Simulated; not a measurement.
A periodic structure is given below.

```
CELL_PARAMETERS angstrom
3.99986 0.00000 0.00000
0.00000 3.99986 0.00000
0.00000 0.00000 5.65666
ATOMIC_POSITIONS crystal
Mn 0.00000 0.00000 0.50000
Mn 0.50000 0.50000 0.00000
Cr 0.50000 0.00000 0.75000
Cr 0.00000 0.50000 0.25000
V 0.50000 0.00000 0.25000
Cr 0.00000 0.50000 0.75000
V 0.50000 0.50000 0.50000
Cr 0.00000 0.00000 0.00000
```

Question: Interpret the file: composition, symmetry and coordination.

Answer: The structure is one of MnVCr₂. The lattice is primitive orthorhombic and the space group Pmm2 (No. 25). Cell content 2 Mn, 2 V, 4 Cr; Z = 2. The numbers of neighbours within bonding distance are Mn 8, V 8 and Cr 8. Not all metal-metal contacts are counted.

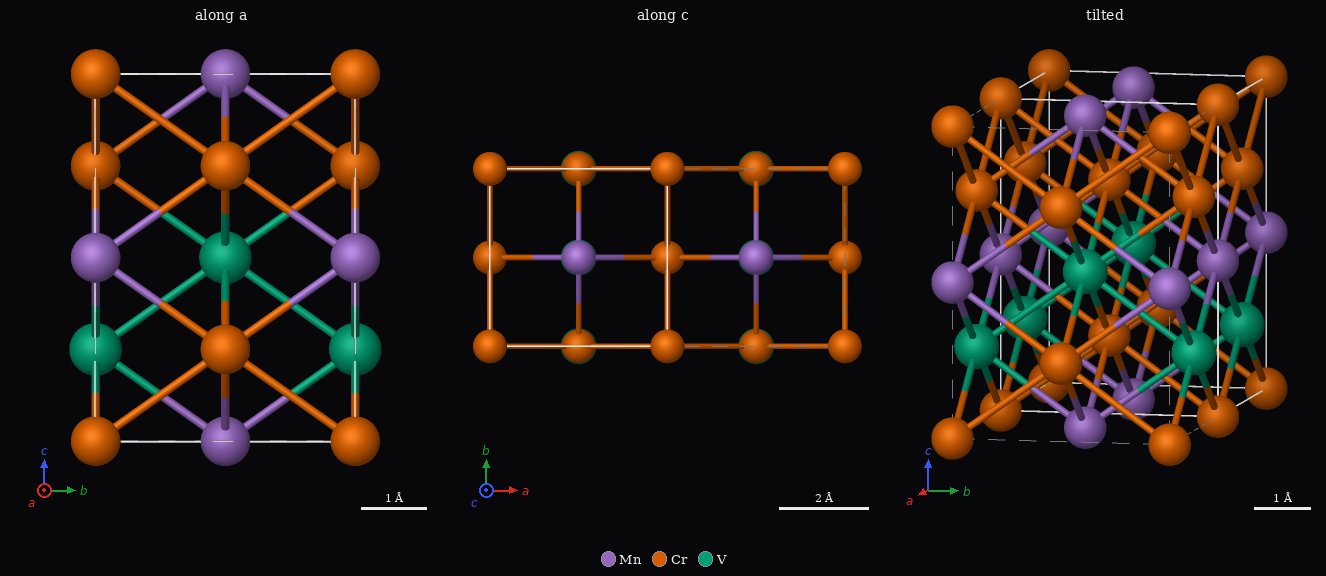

Shown here is a ball-and-stick view of the crystal, taken along the a axis, along the c axis and slightly off an axis. The picture spans 2×1×1 cells, one conventional unit cell being drawn with solid lines.

Starting structure: a structure listed in the Materials Project, with elements exchanged, so it need not be a known form of the compound. Earlier steps of the study may have refined or changed the cell and positions. It was set up as input for a calculation with the program.

Cost: the PBEsol cell relaxation behind this (8 atoms in its input) was stopped at its time limit after 8.5 min of wall time on one thread of Arm Neoverse V1, with a peak memory of 1.5 GiB. Command: `dft run input.yaml --threads 1 --pin off --max-ram 2560MiB --backend cpu --events-out ev --progress --plain --runs-dir out`. The host was shared, and the program was a development build.
